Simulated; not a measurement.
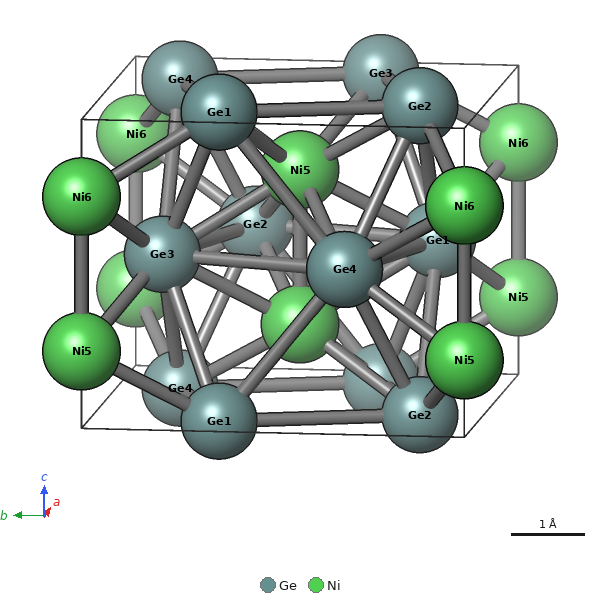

Figure 1. The starting structure (ball-and-stick view of the cell 2 times as large as that of the calculation, set on its symmetry axes, seen at an oblique angle; atoms are numbered from 1 in the order of the input). An atom can appear more than once, as a periodic image.

Geometry relaxation, with input and output: NiGe$_{2}$ (part 1 of 3)

- system: NiGe$_{2}$ (I4/mcm, 6 atoms in the cell)
- method: DFT PBEsol, scalar-relativistic, plane waves, PAW, no spin polarisation

The structure was made by swapping elements on the sites of another compound; it need not be a known phase. It belongs to a series of runs on one base structure; here: Hf -> Ge on all its sites, cell and atoms relaxed. Figures and captions count atoms from 1; the log counts them from 0 in places.

What the program printed
```
Engine: dft, aarch64-unknown-linux-gnu
Pseudopotentials: kind: paw
Pseudopotential: Ge, paw, valence charge 14, recommended cutoff 420 eV (normal), Ge.paw
Pseudopotential: Ni, paw, valence charge 18, recommended cutoff 420 eV (normal), Ni.paw
Functional definition: PBEsol
  exchange = pbesol_x
  correlation = pbesol_c
Crystal: 6 atoms, lattice volume = 60.578 Å³
Basis set: ecut = 420 eV, 1159 PW (Γ), exchange–correlation on 60×60×60 points (8 copies of the dense FFT grid, shifted against one another)
Bands: 56, of which v1, the nominal top of the filled ones, is band 46 counted from 1 (45 counted from 0)
Symmetry: 16 space group operations
Space group: I4/mcm (ITA 140), of the structure as read, at distance tolerance 3.9e-5 Å
k-points: 30 of 216
Non-local potential: Ge, projectors of the file, l = 0: 2, l = 1: 2, l = 2: 3, l = 3: 1
Non-local potential: Ni, projectors of the file, l = 0: 3, l = 1: 2, l = 2: 3, l = 3: 1
PAW form: soft (Blöchl's): semilocal exchange-correlation on the pseudo side does not see the compensation charge
PAW frozen core: Ge, regenerated for the run's functional, and the local potential with it (the file was generated under x = pbe(κ = 0.804, μ = 0.2195149727645171), c = pbe(β = 0.06672455060314922))
PAW frozen core: Ni, regenerated for the run's functional, and the local potential with it (the file was generated under x = pbe(κ = 0.804, μ = 0.2195149727645171), c = pbe(β = 0.06672455060314922))
PAW one-centre angular grid: Ge, 590 points (default); XC on 64 Gauss nodes
PAW one-centre angular grid: Ni, 590 points (default); XC on 64 Gauss nodes
Initial density: superposition of atomic densities (neutral atoms: chi_scale 0, normalization atom), corrected by the library's trained network
Initial wavefunctions: pseudopotential atomic-orbital guess
Functional: x = pbesol(κ = 0.804, μ = 0.12345679012345678), c = pbesol(β = 0.046)
SCF iter   1: F=—  HF=-28619.124974 eV  |F-HF|=—  |Δ(HF+E_count)|=         —  Δρ=8.69e-3  dr2=2.32e-2  ethr=1.77e-3  ⟨swp⟩=5.7  Hψ=5836  notcnv=0  defer=14
preconditioner: auto → Resta (q_TF=auto, 2.925 Å⁻¹)  ε∞=4.8  [insulator: Δε(μ)=0.161 eV  Ē_g=21.281 eV  σ=0.100 eV  W_gap=0.69  n_scr=18 (ndim 8)  ℏωp=41.6 eV  f_vac=0.000  D(μ)=0.76/eV (n_scr^D=0)  ε∞_Penn≈4.8]
SCF iter   2: F=—  HF=-28619.113717 eV  |F-HF|=—  |Δ(HF+E_count)|=   1.13e-2  Δρ=4.68e-3  dr2=6.73e-3  ethr=2.53e-5  ⟨swp⟩=2.0  Hψ=2879  notcnv=0  defer=21
SCF iter   3: F=—  HF=-28619.111777 eV  |F-HF|=—  |Δ(HF+E_count)|=   1.94e-3  Δρ=1.41e-3  dr2=8.68e-4  ethr=7.32e-6  ⟨swp⟩=2.8  Hψ=2874  notcnv=0  defer=21
SCF iter   4: F=—  HF=-28619.111517 eV  |F-HF|=—  |Δ(HF+E_count)|=   2.60e-4  Δρ=3.77e-4  dr2=4.04e-5  ethr=9.43e-7  ⟨swp⟩=2.0  Hψ=2728  notcnv=0  defer=21
SCF iter   5: F=—  HF=-28619.111480 eV  |F-HF|=—  |Δ(HF+E_count)|=   3.72e-5  Δρ=1.14e-4  dr2=5.28e-6  ethr=4.40e-8  ⟨swp⟩=2.1  Hψ=2281  notcnv=0  defer=21
SCF iter   6: F=—  HF=-28619.111478 eV  |F-HF|=—  |Δ(HF+E_count)|=   1.70e-6  Δρ=1.14e-5  dr2=3.91e-8  ethr=1.09e-10  ⟨swp⟩=8.3  Hψ=8279  notcnv=0
SCF iter   7: F=-28619.111478 eV  HF=-28619.111478 eV  |F-HF|=2.92e-8  |Δ(HF+E_count)|=   6.02e-8  Δρ=9.54e-6  dr2=3.54e-8  ethr=4.25e-11  ⟨swp⟩=4.3  Hψ=6026  notcnv=0
SCF 1 converged in 7 iterations: F = -28619.111478 eV  dr2 = 3.54e-8
  greatest PAW one-centre occupation: 1.002 electrons in one spin orbital (limit 2), on the Ni atom at site 5 (counted from 0), in its partial waves of l = 1
relax step   1: F+E_penalty+E_count = -28619.11147823 eV  Δ(F+E_penalty+E_count) = +0.000e0 eV  max|allowed force component| = 1.184e0 eV/Å  Δτ_max = 0.0000 Å  P = +101.148 GPa  Ω = 60.578 Å³  (7 SCF iters, dr2 threshold 1.00e-7 eV, accepted)
Crystal: 6 atoms, lattice volume = 67.632 Å³
Basis set: ecut = 420 eV, 1319 PW (Γ), exchange–correlation on 60×60×60 points (8 copies of the dense FFT grid, shifted against one another)
Initial density: handed on by an earlier stage of this run
Initial wavefunctions: those handed on with the density
iter 1 solved again at ethr=2.10e-4 eV; its pass at ethr=3.10e-3 eV (dr2=1.93e-1 eV) is discarded
SCF iter   1: F=—  HF=-28622.561859 eV  |F-HF|=—  |Δ(HF+E_count)|=         —  Δρ=1.40e-2  dr2=1.94e-1  ethr=2.10e-4  ⟨swp⟩=1.9  Hψ=8922  notcnv=0
preconditioner: auto → Kerker (q_TF=auto, 2.872 Å⁻¹)  [metal: Δε(μ)=0.058 eV  Ē_g=20.564 eV  σ=0.100 eV  W_gap=0.30  n_scr=18 (ndim 8)  ℏωp=39.4 eV  f_vac=0.000  D(μ)=1.03/eV (n_scr^D=4)]
SCF iter   2: F=—  HF=-28622.545389 eV  |F-HF|=—  |Δ(HF+E_count)|=   1.65e-2  Δρ=6.87e-3  dr2=6.73e-2  ethr=2.10e-4  ⟨swp⟩=2.0  Hψ=1941  notcnv=0
SCF iter   3: F=—  HF=-28622.532264 eV  |F-HF|=—  |Δ(HF+E_count)|=   1.31e-2  Δρ=4.52e-3  dr2=1.83e-2  ethr=7.31e-5  ⟨swp⟩=2.0  Hψ=2277  notcnv=0
SCF iter   4: F=—  HF=-28622.529323 eV  |F-HF|=—  |Δ(HF+E_count)|=   2.94e-3  Δρ=4.77e-4  dr2=1.59e-4  ethr=1.99e-5  ⟨swp⟩=1.9  Hψ=1837  notcnv=0
SCF iter   5: F=—  HF=-28622.529425 eV  |F-HF|=—  |Δ(HF+E_count)|=   1.02e-4  Δρ=2.19e-4  dr2=2.58e-5  ethr=1.73e-7  ⟨swp⟩=2.0  Hψ=3108  notcnv=0
SCF iter   6: F=—  HF=-28622.529424 eV  |F-HF|=—  |Δ(HF+E_count)|=   8.27e-7  Δρ=6.82e-5  dr2=2.86e-6  ethr=2.80e-8  ⟨swp⟩=2.0  Hψ=2823  notcnv=0
SCF iter   7: F=—  HF=-28622.529422 eV  |F-HF|=—  |Δ(HF+E_count)|=   2.29e-6  Δρ=3.23e-5  dr2=8.63e-7  ethr=6.52e-10  ⟨swp⟩=6.6  Hψ=7609  notcnv=0
SCF iter   8: F=-28622.529422 eV  HF=-28622.529422 eV  |F-HF|=4.24e-8  |Δ(HF+E_count)|=   3.15e-7  Δρ=9.58e-6  dr2=6.77e-8  ethr=6.52e-10  ⟨swp⟩=4.2  Hψ=5878  notcnv=0
SCF 2 converged in 8 iterations: F = -28622.529422 eV  dr2 = 6.77e-8
  greatest PAW one-centre occupation: 1.001 electrons in one spin orbital (limit 2), on the Ni atom at site 5 (counted from 0), in its partial waves of l = 1
relax step   2: F+E_penalty+E_count = -28622.52942166 eV  Δ(F+E_penalty+E_count) = -3.418e0 eV  max|allowed force component| = 7.207e-1 eV/Å  Δτ_max = 0.0070 Å  P = +52.068 GPa  Ω = 67.632 Å³  energy of the carried Pulay correction = -5.163e-3 eV  (8 SCF iters, dr2 threshold 6.00e-7 eV, accepted)
Crystal: 6 atoms, lattice volume = 75.272 Å³
Basis set: ecut = 420 eV, 1495 PW (Γ), exchange–correlation on 60×60×60 points (8 copies of the dense FFT grid, shifted against one another)
iter 1 solved again at ethr=1.99e-4 eV; its pass at ethr=3.10e-3 eV (dr2=1.83e-1 eV) is discarded
SCF iter   1: F=—  HF=-28624.326072 eV  |F-HF|=—  |Δ(HF+E_count)|=         —  Δρ=1.21e-2  dr2=1.84e-1  ethr=1.99e-4  ⟨swp⟩=1.8  Hψ=8959  notcnv=0
preconditioner: auto → Kerker (q_TF=auto, 2.821 Å⁻¹)  [metal: Δε(μ)=0.045 eV  Ē_g=19.829 eV  σ=0.100 eV  W_gap=0.24  n_scr=18 (ndim 8)  ℏωp=37.3 eV  f_vac=0.000  D(μ)=1.75/eV (n_scr^D=12)]
SCF iter   2: F=—  HF=-28624.309104 eV  |F-HF|=—  |Δ(HF+E_count)|=   1.70e-2  Δρ=6.41e-3  dr2=6.94e-2  ethr=1.99e-4  ⟨swp⟩=1.8  Hψ=1780  notcnv=0
SCF iter   3: F=—  HF=-28624.294786 eV  |F-HF|=—  |Δ(HF+E_count)|=   1.43e-2  Δρ=4.02e-3  dr2=1.51e-2  ethr=7.54e-5  ⟨swp⟩=2.0  Hψ=2199  notcnv=0
SCF iter   4: F=—  HF=-28624.292636 eV  |F-HF|=—  |Δ(HF+E_count)|=   2.15e-3  Δρ=4.97e-4  dr2=1.71e-4  ethr=1.64e-5  ⟨swp⟩=1.8  Hψ=1823  notcnv=0
SCF iter   5: F=—  HF=-28624.292686 eV  |F-HF|=—  |Δ(HF+E_count)|=   4.96e-5  Δρ=1.97e-4  dr2=2.43e-5  ethr=1.85e-7  ⟨swp⟩=2.0  Hψ=3094  notcnv=0
SCF iter   6: F=—  HF=-28624.292683 eV  |F-HF|=—  |Δ(HF+E_count)|=   3.02e-6  Δρ=9.01e-5  dr2=4.45e-6  ethr=2.65e-8  ⟨swp⟩=2.0  Hψ=2709  notcnv=0
SCF iter   7: F=—  HF=-28624.292676 eV  |F-HF|=—  |Δ(HF+E_count)|=   6.27e-6  Δρ=2.68e-5  dr2=7.29e-7  ethr=4.84e-9  ⟨swp⟩=2.0  Hψ=2834  notcnv=0
SCF iter   8: F=-28624.292676 eV  HF=-28624.292676 eV  |F-HF|=3.70e-8  |Δ(HF+E_count)|=   5.79e-8  Δρ=9.70e-6  dr2=6.28e-8  ethr=6.52e-10  ⟨swp⟩=5.6  Hψ=7094  notcnv=0
SCF 3 converged in 8 iterations: F = -28624.292676 eV  dr2 = 6.28e-8
relax step   3: F+E_penalty+E_count = -28624.29267620 eV  Δ(F+E_penalty+E_count) = -1.763e0 eV  max|allowed force component| = 2.960e-1 eV/Å  Δτ_max = 0.0179 Å  P = +20.161 GPa  Ω = 75.272 Å³  energy of the carried Pulay correction = -1.015e-2 eV  (8 SCF iters, dr2 threshold 6.00e-7 eV, accepted)
Crystal: 6 atoms, lattice volume = 80.800 Å³
Basis set: ecut = 420 eV, 1593 PW (Γ), exchange–correlation on 60×60×60 points (8 copies of the dense FFT grid, shifted against one another)
iter 1 solved again at ethr=8.51e-5 eV; its pass at ethr=3.10e-3 eV (dr2=7.83e-2 eV) is discarded
SCF iter   1: F=—  HF=-28624.771485 eV  |F-HF|=—  |Δ(HF+E_count)|=         —  Δρ=7.60e-3  dr2=7.91e-2  ethr=8.51e-5  ⟨swp⟩=1.9  Hψ=8765  notcnv=0
preconditioner: auto → Kerker (q_TF=auto, 2.788 Å⁻¹)  [metal: Δε(μ)=0.042 eV  Ē_g=19.385 eV  σ=0.100 eV  W_gap=0.23  n_scr=34 (ndim 8)  ℏωp=36.0 eV  f_vac=0.000  D(μ)=3.05/eV (n_scr^D=18)]
SCF iter   2: F=—  HF=-28624.762308 eV  |F-HF|=—  |Δ(HF+E_count)|=   9.18e-3  Δρ=4.07e-3  dr2=3.02e-2  ethr=8.51e-5  ⟨swp⟩=1.1  Hψ=1684  notcnv=0
SCF iter   3: F=—  HF=-28624.755317 eV  |F-HF|=—  |Δ(HF+E_count)|=   6.99e-3  Δρ=2.75e-3  dr2=7.10e-3  ethr=3.28e-5  ⟨swp⟩=2.0  Hψ=2448  notcnv=0
SCF iter   4: F=—  HF=-28624.754296 eV  |F-HF|=—  |Δ(HF+E_count)|=   1.02e-3  Δρ=4.81e-4  dr2=2.02e-4  ethr=7.71e-6  ⟨swp⟩=1.6  Hψ=1873  notcnv=0
SCF iter   5: F=—  HF=-28624.754279 eV  |F-HF|=—  |Δ(HF+E_count)|=   1.73e-5  Δρ=1.39e-4  dr2=1.53e-5  ethr=2.19e-7  ⟨swp⟩=2.0  Hψ=2855  notcnv=0
SCF iter   6: F=—  HF=-28624.754269 eV  |F-HF|=—  |Δ(HF+E_count)|=   9.94e-6  Δρ=6.70e-5  dr2=3.32e-6  ethr=1.66e-8  ⟨swp⟩=2.0  Hψ=2867  notcnv=0
SCF iter   7: F=-28624.754268 eV  HF=-28624.754268 eV  |F-HF|=3.23e-7  |Δ(HF+E_count)|=   9.80e-7  Δρ=2.27e-5  dr2=3.97e-7  ethr=6.52e-10  ⟨swp⟩=3.9  Hψ=7615  notcnv=0
SCF 4 converged in 7 iterations: F = -28624.754268 eV  dr2 = 3.97e-7
relax step   4: F+E_penalty+E_count = -28624.75426777 eV  Δ(F+E_penalty+E_count) = -4.616e-1 eV  max|allowed force component| = 1.083e-1 eV/Å  Δτ_max = 0.0089 Å  P = +4.577 GPa  Ω = 80.800 Å³  energy of the carried Pulay correction = -1.343e-2 eV  (7 SCF iters, dr2 threshold 6.00e-7 eV, accepted)
Crystal: 6 atoms, lattice volume = 83.889 Å³
Basis set: ecut = 420 eV, 1609 PW (Γ), exchange–correlation on 60×60×60 points (8 copies of the dense FFT grid, shifted against one another)
iter 1 solved again at ethr=2.53e-5 eV; its pass at ethr=3.10e-3 eV (dr2=2.33e-2 eV) is discarded
SCF iter   1: F=—  HF=-28624.770340 eV  |F-HF|=—  |Δ(HF+E_count)|=         —  Δρ=4.02e-3  dr2=2.07e-2  ethr=2.53e-5  ⟨swp⟩=2.0  Hψ=8641  notcnv=0
preconditioner: auto → Kerker (q_TF=auto, 2.771 Å⁻¹)  [metal: Δε(μ)=0.048 eV  Ē_g=19.149 eV  σ=0.100 eV  W_gap=0.26  n_scr=34 (ndim 8)  ℏωp=35.3 eV  f_vac=0.000  D(μ)=3.44/eV (n_scr^D=18)]
SCF iter   2: F=—  HF=-28624.768288 eV  |F-HF|=—  |Δ(HF+E_count)|=   2.05e-3  Δρ=2.13e-3  dr2=7.39e-3  ethr=2.24e-5  ⟨swp⟩=1.0  Hψ=1680  notcnv=0
SCF iter   3: F=—  HF=-28624.766711 eV  |F-HF|=—  |Δ(HF+E_count)|=   1.58e-3  Δρ=8.84e-4  dr2=1.02e-3  ethr=8.03e-6  ⟨swp⟩=2.0  Hψ=1939  notcnv=0
SCF iter   4: F=—  HF=-28624.766586 eV  |F-HF|=—  |Δ(HF+E_count)|=   1.25e-4  Δρ=1.91e-4  dr2=3.19e-5  ethr=1.11e-6  ⟨swp⟩=1.9  Hψ=2069  notcnv=0
SCF iter   5: F=—  HF=-28624.766603 eV  |F-HF|=—  |Δ(HF+E_count)|=   1.67e-5  Δρ=3.80e-5  dr2=1.50e-6  ethr=3.47e-8  ⟨swp⟩=2.3  Hψ=2425  notcnv=0
SCF iter   6: F=-28624.766602 eV  HF=-28624.766602 eV  |F-HF|=3.34e-7  |Δ(HF+E_count)|=   2.81e-7  Δρ=1.40e-5  dr2=1.62e-7  ethr=6.52e-10  ⟨swp⟩=6.0  Hψ=7288  notcnv=0
SCF 5 converged in 6 iterations: F = -28624.766602 eV  dr2 = 1.62e-7
relax step   5: F+E_penalty+E_count = -28624.76660195 eV  Δ(F+E_penalty+E_count) = -1.233e-2 eV  max|allowed force component| = 5.897e-2 eV/Å  Δτ_max = 0.0052 Å  P = -1.978 GPa  Ω = 83.889 Å³  energy of the carried Pulay correction = -1.516e-2 eV  (6 SCF iters, dr2 threshold 6.00e-7 eV, accepted)
Crystal: 6 atoms, lattice volume = 82.720 Å³
iter 1 solved again at ethr=2.10e-6 eV; its pass at ethr=3.10e-3 eV (dr2=1.93e-3 eV) is discarded
SCF iter   1: F=—  HF=-28624.786026 eV  |F-HF|=—  |Δ(HF+E_count)|=         —  Δρ=1.81e-3  dr2=2.11e-3  ethr=2.10e-6  ⟨swp⟩=2.8  Hψ=8754  notcnv=0
preconditioner: auto → Kerker (q_TF=auto, 2.777 Å⁻¹)  [metal: Δε(μ)=0.075 eV  Ē_g=19.215 eV  σ=0.100 eV  W_gap=0.38  n_scr=34 (ndim 8)  ℏωp=35.6 eV  f_vac=0.000  D(μ)=3.40/eV (n_scr^D=18)]
SCF iter   2: F=—  HF=-28624.785788 eV  |F-HF|=—  |Δ(HF+E_count)|=   2.38e-4  Δρ=1.03e-3  dr2=7.41e-4  ethr=2.10e-6  ⟨swp⟩=1.0  Hψ=1680  notcnv=0
SCF iter   3: F=—  HF=-28624.785628 eV  |F-HF|=—  |Δ(HF+E_count)|=   1.60e-4  Δρ=2.80e-4  dr2=7.47e-5  ethr=8.05e-7  ⟨swp⟩=2.4  Hψ=2094  notcnv=0
SCF iter   4: F=—  HF=-28624.785630 eV  |F-HF|=—  |Δ(HF+E_count)|=   2.13e-6  Δρ=6.80e-5  dr2=5.24e-6  ethr=8.12e-8  ⟨swp⟩=1.6  Hψ=2011  notcnv=0
SCF iter   5: F=—  HF=-28624.785629 eV  |F-HF|=—  |Δ(HF+E_count)|=   6.95e-7  Δρ=2.59e-5  dr2=7.39e-7  ethr=5.69e-9  ⟨swp⟩=2.1  Hψ=2249  notcnv=0
SCF iter   6: F=-28624.785629 eV  HF=-28624.785629 eV  |F-HF|=3.41e-8  |Δ(HF+E_count)|=   8.61e-8  Δρ=6.24e-6  dr2=2.68e-8  ethr=6.52e-10  ⟨swp⟩=5.1  Hψ=6931  notcnv=0
SCF 6 converged in 6 iterations: F = -28624.785629 eV  dr2 = 2.68e-8
```

Cost: the PBEsol cell relaxation behind this (6 atoms in its input) took 75 s (wall time) on one thread of Arm Neoverse V2, with a peak memory of 0.43 GiB. Launch command: `dft run input.yaml --threads 1 --pin off --max-ram 2560MiB --backend cpu --events-out ev --progress --plain --runs-dir out`. The host was shared, and the program was a development build.
